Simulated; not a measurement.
# P_i (6-fold void) in BP (F-43m), charge −1

One charge state (−1) of a self-interstitial in BP (F-43m), run in a cell of 54 host atoms with 1 P put in.

Main program and level: unnamed code; plane-wave PAW DFT, r2SCAN; relaxation and single points of a defect supercell at fixed charge in a uniform background.

### Step 1. Set-up

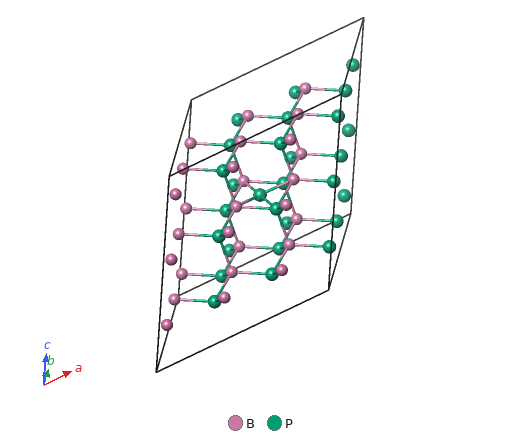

Start, viewed slightly off an axis; boron pink, phosphorus teal. Bonds to atoms that aren't drawn are left out.

The cell holds 55 atoms: 27 B and 28 P. Cell: a = 9.623 Å, b = 9.623 Å, c = 9.623 Å, α = 60.0°, β = 60.0°, γ = 60.0°. It derives from BP (space group F-43m). Nearest the centre at fractional (0.792, 0.125, 0.292): P55 at 0.00 Å, P38 at 1.88 Å, B3 at 1.88 Å, B45 at 1.88 Å, P50 at 1.88 Å, P20 at 1.88 Å, B39 at 1.88 Å, P52 at 2.95 Å. The cell carries charge −1.

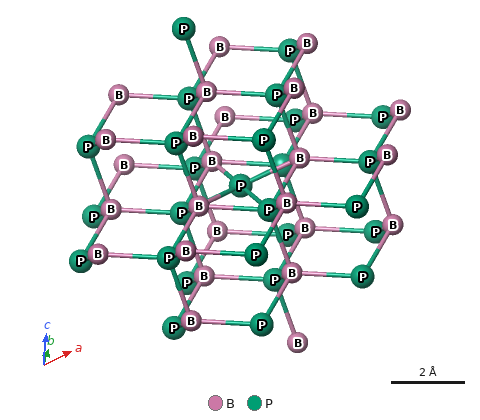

The atoms within 5 Å of the centre.

As a file:

```xyz
55
Lattice="0.0000 6.8046 6.8046 6.8046 0.0000 6.8046 6.8046 6.8046 0.0000" Properties=species:S:1:pos:R:3 pbc="T T T"
B     0.0000    0.0000    0.0000
P     3.4023    3.4023    3.4023
B     2.2682    2.2682    0.0000
P     5.6705    5.6705    3.4023
B     4.5364    4.5364    0.0000
P     7.9386    7.9386    3.4023
B     2.2682    0.0000    2.2682
P     5.6705    3.4023    5.6705
B     4.5364    2.2682    2.2682
P     7.9386    5.6705    5.6705
B     6.8046    4.5364    2.2682
P    10.2068    7.9386    5.6705
B     4.5364    0.0000    4.5364
P     7.9386    3.4023    7.9386
B     6.8046    2.2682    4.5364
P    10.2068    5.6705    7.9386
B     9.0727    4.5364    4.5364
P    12.4750    7.9386    7.9386
B     0.0000    2.2682    2.2682
P     3.4023    5.6705    5.6705
B     2.2682    4.5364    2.2682
P     5.6705    7.9386    5.6705
B     4.5364    6.8046    2.2682
P     7.9386   10.2068    5.6705
B     2.2682    2.2682    4.5364
P     5.6705    5.6705    7.9386
B     4.5364    4.5364    4.5364
P     7.9386    7.9386    7.9386
B     6.8046    6.8046    4.5364
P    10.2068   10.2068    7.9386
B     4.5364    2.2682    6.8046
P     7.9386    5.6705   10.2068
B     6.8046    4.5364    6.8046
P    10.2068    7.9386   10.2068
B     9.0727    6.8046    6.8046
P    12.4750   10.2068   10.2068
B     0.0000    4.5364    4.5364
P     3.4023    7.9386    7.9386
B     2.2682    6.8046    4.5364
P     5.6705   10.2068    7.9386
B     4.5364    9.0727    4.5364
P     7.9386   12.4750    7.9386
B     2.2682    4.5364    6.8046
P     5.6705    7.9386   10.2068
B     4.5364    6.8046    6.8046
P     7.9386   10.2068   10.2068
B     6.8046    9.0727    6.8046
P    10.2068   12.4750   10.2068
B     4.5364    4.5364    9.0727
P     7.9386    7.9386   12.4750
B     6.8046    6.8046    9.0727
P    10.2068   10.2068   12.4750
B     9.0727    9.0727    9.0727
P    12.4750   12.4750   12.4750
P     2.8352    7.3716    6.2375
```

Screening for the image-charge correction: ε∞ = 9.31, ε0 = 9.42, computed on the host (DFPT, PBEsol, on the r2SCAN cell), and a cell off the functional's own equilibrium shifts the ionic part.

The cell's shortest repeat is 9.6 Å.

### Step 2. Relaxing the atoms, r2SCAN

Each atom starts 0.05 Å or so off its site in a random direction: a symmetric start keeps its symmetry, and would miss off-centre moves and Jahn–Teller distortions. Forces are taken on a 2×2×2 shifted mesh. The cell holds 1 electron more than the neutral one, with a uniform background that keeps it neutral on the whole.

Contents of qm1.relax/input.yaml:

```yaml
crystal:
  lattice:
    - [0.0, 2.26818541, 2.26818541]
    - [2.26818541, 0.0, 2.26818541]
    - [2.26818541, 2.26818541, 0.0]
  atoms:
    - { symbol: B, position: [0.0, 0.0, 0.0] }
    - { symbol: P, position: [0.75, 0.75, 0.75] }
  supercell: [3, 3, 3]
  defects:
    - { interstitial: { symbol: P, position: [0.791667, 0.125, 0.291667] } }
total_charge: -1
basis:
  ecutwfc: 500
  xc_grid: 2
hamiltonian:
  xc: r2scan
  pseudopotentials: { kind: paw, paw: { folder: soft_1 } }
kpoints:
  mp_grid: { grid: [2, 2, 2], shift: [0.5, 0.5, 0.5] }
scf:
  occupations: { method: fixed }
  max_iter: 100
output:
  forces: true
  charged_corrections: { epsilon: 9.31, static_epsilon: 9.42 }
relax:
  f_tol: 0.02
  max_steps: 80
  random_displacement: { amplitude: 0.05, seed: 9549 }
checkpoint:
  write: "../qm1.relax.run"
  compress: false
  write_wavefunctions: true
  write_every: 100000
```

Started as:

```sh
dft run input.yaml --threads 4 --pin off --max-ram 7536MiB --backend cpu --events-out ev --progress --plain --runs-dir out
```

Numbers of over 12 decimals in the logs are rounded to 6 here.

The log of the run:

```text
[... repeated set-up lines and file paths are left out, and long positions are rounded to six places ...]
Engine: dft, x86_64-unknown-linux-gnu
Pseudopotentials: kind: paw
Pseudopotential: B, paw, valence charge 3, recommended cutoff 500 eV (meta_gga), soft_1/B.paw
Pseudopotential: P, paw, valence charge 5, recommended cutoff 500 eV (meta_gga), soft_1/P.paw
Functional definition: r2SCAN
  parameter k0 = 0.174
  parameter k1 = 0.065
  parameter a1 = 4.9479
  exchange = r2scan_x(k0 = k0, k1 = k1, a1 = a1)
  correlation = r2scan_c
Crystal: 55 atoms, lattice volume = 630.129 Å³
Basis set: ecut = 500 eV, 16049 PW (Γ), exchange–correlation on 144×144×144 points (8 copies of the dense FFT grid, shifted against one another)
Bands: 166, of which v1, the nominal top of the filled ones, is band 111 counted from 1 (110 counted from 0)
Symmetry: 1 space group operations
k-points: 4 of 8 (time reversal used)
Non-local potential: B, projectors of the file, l = 0: 2, l = 1: 2, l = 2: 1
Non-local potential: P, projectors of the file, l = 0: 2, l = 1: 2, l = 2: 1
PAW form: soft (Blöchl's): semilocal exchange-correlation on the pseudo side does not see the compensation charge
PAW frozen core: B, regenerated for the run's functional (the file was generated under x = pbe(κ = 0.804, μ = 0.219515), c = pbe(β = 0.066725))
PAW frozen core: P, regenerated for the run's functional (the file was generated under x = pbe(κ = 0.804, μ = 0.219515), c = pbe(β = 0.066725))
PAW one-centre angular grid: B, 302 points (default); XC on 223 of its mesh's 2233 points in the sphere
PAW one-centre angular grid: P, 302 points (default); XC on 160 Gauss nodes
Initial density: superposition of atomic densities (chi_scale 0.1, normalization cell, long waves kept (reshape's long-wave potential 0.02 eV rms))
Initial wavefunctions: pseudopotential atomic-orbital guess
Functional: x = r2scan, c = r2scan; τ floored in thin density (d = 2e-4 eV/Å³)
SCF iter   1: F=—  HF=-25494.993592 eV  |F-HF|=—  |Δ(HF+E_count)|=         —  Δρ=8.64e-2  dr2=5.21e1  dr2_τ=6.18e0  ethr=3.10e-3  ⟨swp⟩=6.8  Hψ=2541  notcnv=0  defer=209
preconditioner: auto → Resta (q_TF=auto, 2.293 Å⁻¹)  ε∞=4.5  [insulator: Δε(μ)=0.086 eV  Ē_g=11.759 eV  n_scr=136 (ndim 8)  ℏωp=22.0 eV  f_vac=0.000  ε∞_Penn≈4.5]
SCF iter   2: F=—  HF=-25485.455436 eV  |F-HF|=—  |Δ(HF+E_count)|=    9.54e0  Δρ=4.21e-2  dr2=1.07e1  dr2_τ=2.58e-1  ethr=3.10e-3  ⟨swp⟩=3.2  Hψ=1180  notcnv=0  defer=207
SCF iter   3: F=—  HF=-25484.449338 eV  |F-HF|=—  |Δ(HF+E_count)|=    1.01e0  Δρ=1.01e-2  dr2=1.05e0  dr2_τ=3.65e-2  ethr=3.10e-3  ⟨swp⟩=4.0  Hψ=1182  notcnv=0  defer=211
SCF iter   4: F=—  HF=-25484.391754 eV  |F-HF|=—  |Δ(HF+E_count)|=   5.76e-2  Δρ=2.78e-3  dr2=1.23e-1  dr2_τ=5.61e-3  ethr=4.71e-4  ⟨swp⟩=4.5  Hψ=1105  notcnv=0  defer=212
SCF iter   5: F=—  HF=-25484.389125 eV  |F-HF|=—  |Δ(HF+E_count)|=   2.63e-3  Δρ=9.14e-4  dr2=3.57e-3  dr2_τ=2.99e-4  ethr=5.53e-5  ⟨swp⟩=4.0  Hψ=714  notcnv=0  defer=212
SCF iter   6: F=—  HF=-25484.390861 eV  |F-HF|=—  |Δ(HF+E_count)|=   1.74e-3  Δρ=2.01e-4  dr2=6.24e-4  dr2_τ=2.29e-5  ethr=1.61e-6  ⟨swp⟩=2.8  Hψ=1415  notcnv=0  defer=212
SCF iter   7: F=—  HF=-25484.390830 eV  |F-HF|=—  |Δ(HF+E_count)|=   3.06e-5  Δρ=6.36e-5  dr2=3.54e-5  dr2_τ=1.36e-6  ethr=2.81e-7  ⟨swp⟩=3.0  Hψ=730  notcnv=0  defer=212
SCF iter   8: F=-25484.390829 eV  HF=-25484.390830 eV  |F-HF|=7.38e-7  |Δ(HF+E_count)|=   1.37e-7  Δρ=1.18e-5  dr2=1.35e-6  dr2_τ=1.09e-7  ethr=4.50e-9  ⟨swp⟩=6.0  Hψ=2369  notcnv=0
SCF 1 converged in 8 iterations: F = -25484.390829 eV  dr2 = 1.35e-6
  greatest PAW one-centre occupation: 0.838 electrons in one spin orbital (limit 2), on the P atom at site 54 (counted from 0), in its partial waves of l = 0
relax step   1: F+E_penalty+E_count = -25484.39082949 eV  Δ(F+E_penalty+E_count) = +0.000e0 eV  max|allowed force component| = 9.513e0 eV/Å  Δτ_max = 0.0000 Å  (8 SCF iters, dr2 threshold 1.00e-5 eV, accepted)
[... the SCF cycles and remarks between the steps are left out from here to the last step ...]
relax step   2: F+E_penalty+E_count = -25487.96265916 eV  Δ(F+E_penalty+E_count) = -3.572e0 eV  max|allowed force component| = 4.153e0 eV/Å  Δτ_max = 0.1530 Å  (5 SCF iters, dr2 threshold 1.00e-4 eV, accepted)
relax step   3: F+E_penalty+E_count = -25489.10113349 eV  Δ(F+E_penalty+E_count) = -1.138e0 eV  max|allowed force component| = 1.258e0 eV/Å  Δτ_max = 0.2000 Å  (5 SCF iters, dr2 threshold 1.00e-4 eV, accepted)
relax step   4: F+E_penalty+E_count = -25489.62595187 eV  Δ(F+E_penalty+E_count) = -5.248e-1 eV  max|allowed force component| = 2.243e0 eV/Å  Δτ_max = 0.2000 Å  (6 SCF iters, dr2 threshold 1.00e-4 eV, accepted)
relax step   5: F+E_penalty+E_count = -25490.15424864 eV  Δ(F+E_penalty+E_count) = -5.283e-1 eV  max|allowed force component| = 1.916e0 eV/Å  Δτ_max = 0.1951 Å  (5 SCF iters, dr2 threshold 1.00e-4 eV, accepted)
relax step   6: F+E_penalty+E_count = -25490.31315538 eV  Δ(F+E_penalty+E_count) = -1.589e-1 eV  max|allowed force component| = 1.736e0 eV/Å  Δτ_max = 0.1499 Å  (5 SCF iters, dr2 threshold 1.00e-4 eV, accepted)
relax step   7: F+E_penalty+E_count = -25490.94034088 eV  Δ(F+E_penalty+E_count) = -6.272e-1 eV  max|allowed force component| = 8.426e-1 eV/Å  Δτ_max = 0.2000 Å  (6 SCF iters, dr2 threshold 1.00e-4 eV, accepted)
relax step   8: F+E_penalty+E_count = -25491.21725574 eV  Δ(F+E_penalty+E_count) = -2.769e-1 eV  max|allowed force component| = 4.136e-1 eV/Å  Δτ_max = 0.2000 Å  (5 SCF iters, dr2 threshold 1.00e-4 eV, accepted)
relax step   9: F+E_penalty+E_count = -25491.23391601 eV  Δ(F+E_penalty+E_count) = -1.666e-2 eV  max|allowed force component| = 4.085e-1 eV/Å  Δτ_max = 0.1176 Å  (4 SCF iters, dr2 threshold 4.03e-5 eV, accepted)
relax step  10: F+E_penalty+E_count = -25491.25772307 eV  Δ(F+E_penalty+E_count) = -2.381e-2 eV  max|allowed force component| = 1.227e-1 eV/Å  Δτ_max = 0.0546 Å  (4 SCF iters, dr2 threshold 4.02e-5 eV, accepted)
relax step  11: F+E_penalty+E_count = -25491.25983346 eV  Δ(F+E_penalty+E_count) = -2.110e-3 eV  max|allowed force component| = 2.892e-2 eV/Å  Δτ_max = 0.0090 Å  (4 SCF iters, dr2 threshold 1.36e-6 eV, accepted)
SCF iter   1: F=—  HF=-25491.260165 eV  |F-HF|=—  |Δ(HF+E_count)|=         —  Δρ=1.39e-4  dr2=1.08e-4  dr2_τ=5.37e-5  ethr=4.28e-7  ⟨swp⟩=5.0  Hψ=1346  notcnv=0  defer=212
SCF iter   2: F=—  HF=-25491.260177 eV  |F-HF|=—  |Δ(HF+E_count)|=   1.27e-5  Δρ=7.66e-5  dr2=2.73e-5  dr2_τ=2.18e-7  ethr=4.88e-8  ⟨swp⟩=2.8  Hψ=1082  notcnv=0  defer=212
SCF iter   3: F=—  HF=-25491.259968 eV  |F-HF|=—  |Δ(HF+E_count)|=   2.10e-4  Δρ=8.24e-6  dr2=2.97e-7  dr2_τ=2.24e-8  ethr=1.23e-8  ⟨swp⟩=2.0  Hψ=808  notcnv=0  defer=212
SCF iter   4: F=-25491.259968 eV  HF=-25491.259968 eV  |F-HF|=3.49e-9  |Δ(HF+E_count)|=   9.98e-8  Δρ=2.13e-6  dr2=2.41e-8  dr2_τ=1.04e-9  ethr=4.50e-11  ⟨swp⟩=6.0  Hψ=2076  notcnv=0
SCF 12 converged in 4 iterations: F = -25491.259968 eV  dr2 = 2.41e-8
relax step  12: F+E_penalty+E_count = -25491.25996780 eV  Δ(F+E_penalty+E_count) = -1.343e-4 eV  max|allowed force component| = 1.081e-2 eV/Å  Δτ_max = 0.0024 Å  (4 SCF iters, accepted)
NSCF: frozen V_eff on 4 k-points
the band table was solved once a step of the walk had ended and its energy, with any forces and stress, was formed, with the checks that follow a solve (3965 applications of the Hamiltonian). They found nothing against the state; [...]
iter 1 solved again at ethr=1.09e-11 eV; its pass at ethr=3.10e-3 eV (dr2=2.42e-8 eV) is discarded
SCF iter   1: F=—  HF=-25491.259968 eV  |F-HF|=—  |Δ(HF+E_count)|=         —  Δρ=2.13e-6  dr2=2.42e-8  dr2_τ=1.04e-9  ethr=1.09e-11  ⟨swp⟩=1.0  Hψ=1844  notcnv=0
SCF iter   2: F=-25491.259968 eV  HF=-25491.259968 eV  |F-HF|=3.78e-9  |Δ(HF+E_count)|=   5.37e-9  Δρ=1.29e-6  dr2=7.14e-9  dr2_τ=9.36e-11  ethr=1.09e-11  ⟨swp⟩=4.0  Hψ=1437  notcnv=0
SCF 13 converged in 2 iterations: F = -25491.259968 eV  dr2 = 7.14e-9
NSCF: frozen V_eff on 4 k-points
the band table was solved once a step of the walk had ended and its energy, with any forces and stress, was formed, with the checks that follow a solve (2465 applications of the Hamiltonian). They found nothing against the state; [...]
SCF converged after 2 iterations
Free energy (F): -25491.259968 eV
Harris-Foulkes:  -25491.259968 eV  (|F-HF|=3.78e-9)
Internal energy: -25491.259968 eV  (E = F + TS)
E sigma→0 (E₀):  -25491.259968 eV
Fermi energy:    10.373798 eV
--- Per-component energies (eV) ---
  E_band       = 590.554787
  E_kinetic    = 3386.154284
  E_local      = -1677.885481  (includes V_loc(G=0)·N_el)
  E_nonlocal   = 1088.213358
  E_hartree    = 492.608876
  E_xc         = -2833.100579
  E_vxc        = -3043.923713  (∫ρ·V_xc dr)
  E_paw        = -18000.288488  (= ΣΔE_a)
  E_vpaw       = -285.916036  (= ΣTr[D̂ρ^β])
  E_aug_tail   = 0.000007  (compensation charges beyond the density's cutoff)
  E_vtau       = 138.694602  (kinetic-family band-sum trace: ∫τ·v_τ [+ j·A + Jᵃ·Aᵃ] dr)
  E_ewald      = -7943.920421
  E_core_change = -3.041523  (= ΣΔE_core)
  E_smearing   = -0.000000  (= −TS)
  E_closure    = 0.000000  (closes the sum)
  E_deformation_potential = -16.632637  (in the stress; not in F)
  Σ components = -25491.259968   (vs F -25491.259968, Δ=0.00e0)
--- Forces (eV/Å), atoms counted from 1 ---
  atom   1  B     -0.00179032    -0.00242208    -0.00127774
  atom   2  P      0.01078754    -0.00134007     0.00436679
  atom   3  B     -0.00321552    -0.00014586    -0.00146990
  [... 16 atoms left out ...]
  atom  20  P      0.00278607     0.00640333    -0.00322042
  [... 1 atom left out ...]
  atom  22  P      0.00062171     0.00251554    -0.00084041
  [... 15 atoms left out ...]
  atom  38  P      0.00390897    -0.00075001    -0.00110919
  atom  39  B     -0.00207699    -0.00818847    -0.00328200
  [... 1 atom left out ...]
  atom  41  B     -0.00346462    -0.00223389     0.00131853
  [... 3 atoms left out ...]
  atom  45  B      0.00131106     0.00397465     0.00312295
  [... 4 atoms left out ...]
  atom  50  P      0.00488861     0.00070028     0.00791561
  [... 1 atom left out ...]
  atom  52  P      0.00154541     0.00034354     0.00091956
  [... 2 atoms left out ...]
  atom  55  P     -0.00724240     0.00143970     0.00077054
  max |Σ_I F_I| component: 2.61e-3 eV/Å
--- Charged-cell corrections in eV (Makov–Payne, q = -1.000 e, ε = 9.420) ---
  F (periodic)     = -25491.259968  (uncorrected; the corrections below are reported, never added to it)
  E_corr1          = +0.257494  (monopole, q²α_M/2εL)
  F Makov-Payne    = -25491.002474  (F + E_corr1; no measured alignment; for a localised charge, not one spread in a band: unchecked)
  no potential alignment in this run, which stands beside a crystal: run the host's input off dft write-host-input, and read the two finished runs by dft place-levels (neither reads a slab, a wire or a sheet, whose cell leaves a vacuum)
--- Band table (eV) ---
  k-point 0: bands = ["-6.9934", "-6.0132", "-5.5248", "-5.2291", [... 158 left out ...] "16.4690", "16.6717", "16.7395", "16.8431"]
  k-point 1: bands = ["-6.7399", "-6.2198", "-5.9278", "-5.5457", [... 158 left out ...] "15.8785", "15.9663", "16.0371", "16.0791"]
  [... further k-points left out ...]
--- Relaxed structure (12 steps of the walk, 12 accepted, 0 SCFs on fresh bases) ---
  F+E_penalty+E_count = -25491.25996780 eV   max|allowed force component| = 1.081e-2 eV/Å
  atoms:
    - { symbol: B, position: [-8.696100861048113e-5, -0.001685, 0.005168] }
    - { symbol: P, position: [0.242200, 0.252669, 0.251640] }
    - { symbol: B, position: [0.008075, -0.004629, 0.337403] }
    [... 16 atoms left out ...]
    - { symbol: P, position: [0.517060, 0.259542, 0.186447] }
    [... 1 atom left out ...]
    - { symbol: P, position: [0.585489, 0.248267, 0.587878] }
    [... 15 atoms left out ...]
    - { symbol: P, position: [0.925843, 0.249692, 0.254872] }
    - { symbol: B, position: [0.690101, -0.034105, 0.356631] }
    [... 1 atom left out ...]
    - { symbol: B, position: [0.669990, -0.002474, 0.671894] }
    [... 3 atoms left out ...]
    - { symbol: B, position: [0.678858, 0.334222, 0.348837] }
    [... 4 atoms left out ...]
    - { symbol: P, position: [0.931515, 0.899946, 0.256609] }
    [... 1 atom left out ...]
    - { symbol: P, position: [0.920831, 0.914363, 0.586504] }
    [... 2 atoms left out ...]
    - { symbol: P, position: [0.709360, 0.184834, 0.261413] }
```

Wall time 1.8 min (4 threads of Intel Xeon 6975P-C (Granite Rapids), shared host); peak memory 3.1 GiB.

Relaxation path:

```
step  energy less that of the first step (eV)  largest force component (eV/Å)
   1                                   0.0000                          9.5126
   2                                  -3.5718                          4.1529
   3                                  -4.7103                          1.2583
   4                                  -5.2351                          2.2433
   5                                  -5.7634                          1.9162
   6                                  -5.9223                          1.7357
   7                                  -6.5495                          0.8426
   8                                  -6.8264                          0.4136
   9                                  -6.8431                          0.4085
  10                                  -6.8669                          0.1227
  11                                  -6.8690                          0.0289
  12                                  -6.8691                          0.0108
```

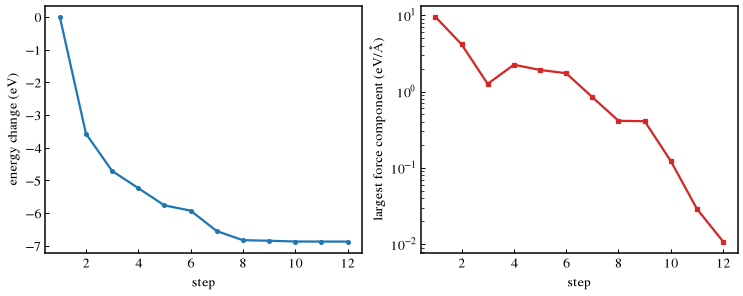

Energy and largest force along the relaxation.

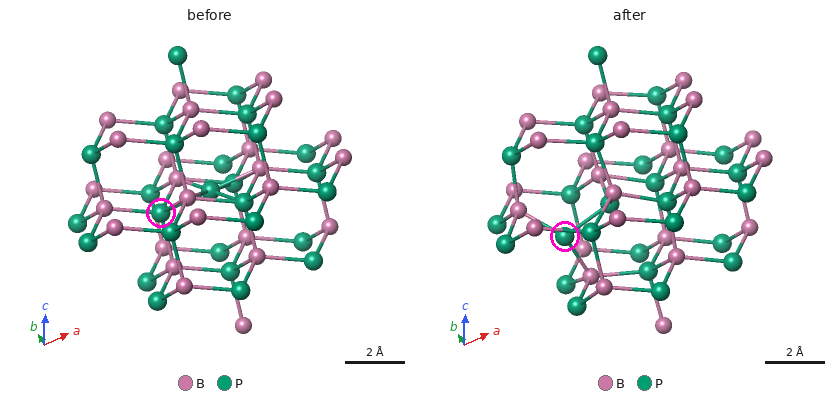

Before and after: the atoms that start within 5 Å of the centre. P20, which moves most, is ringed if it is among them.

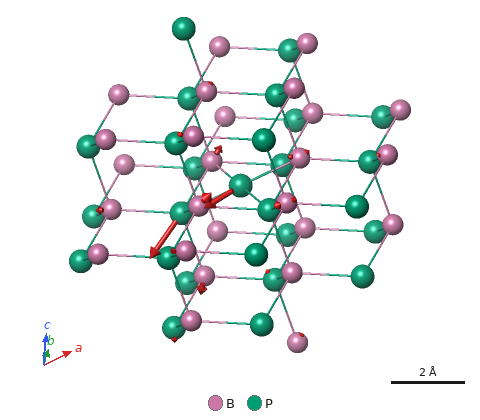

Displacements in the relaxation from the typed sites near the centre, exaggerated, the mean shift taken out; the longest in the cell stands for 1.03 Å.

The atoms that moved most (Å, from the sites as typed, ahead of the random displacement, the mean shift of all atoms taken out):

| atom | dx | dy | dz | length |
| --- | --- | --- | --- | --- |
| P20 | -0.371 | -0.880 | -0.389 | 1.031 |
| P55 | 0.198 | -0.762 | -0.156 | 0.803 |
| B39 | -0.077 | 0.322 | -0.076 | 0.339 |
| B43 | -0.078 | -0.260 | 0.097 | 0.288 |
| B45 | 0.108 | 0.192 | 0.086 | 0.237 |
| B27 | 0.106 | -0.129 | -0.064 | 0.179 |
| P50 | -0.073 | 0.150 | -0.016 | 0.167 |
| P24 | -0.074 | -0.088 | 0.034 | 0.120 |

The largest force component ends at 0.0108 eV/Å, within the tolerance of 0.02 eV/Å. The energy fell by 6.87 eV, counted from the randomly displaced start.

Neighbours of P55 at the end:

```csv
atom,distance (Å)
B45,1.844
B39,1.898
P20,1.987
P38,2.421
P50,2.501
B43,2.613
P42,2.737
B3,2.766
```

Among the bonds that opened: P20–B45 1.96 to 3.17 Å.

Among the atoms that came to bonding distance: P20–P2 2.42 Å (from 3.21).

(Part 1 of 2 ends here.)

[Logs are printed without paths, hosts, clocks, repeated set-up lines and the standing remarks that a program may print on its own settings, such as how far it seeks lower states.]

[Hosts, paths, dates, database ids (printed as entryN), source tags and the programs' standing remarks are cut or masked in the printed files.]

[A defect's name tells the site on which it was built; relaxed atoms can leave that site.]

[For some hosts the program warned that the k-mesh of the response run may be too coarse for force constants and the static dielectric constant; such warnings are not shown here.]
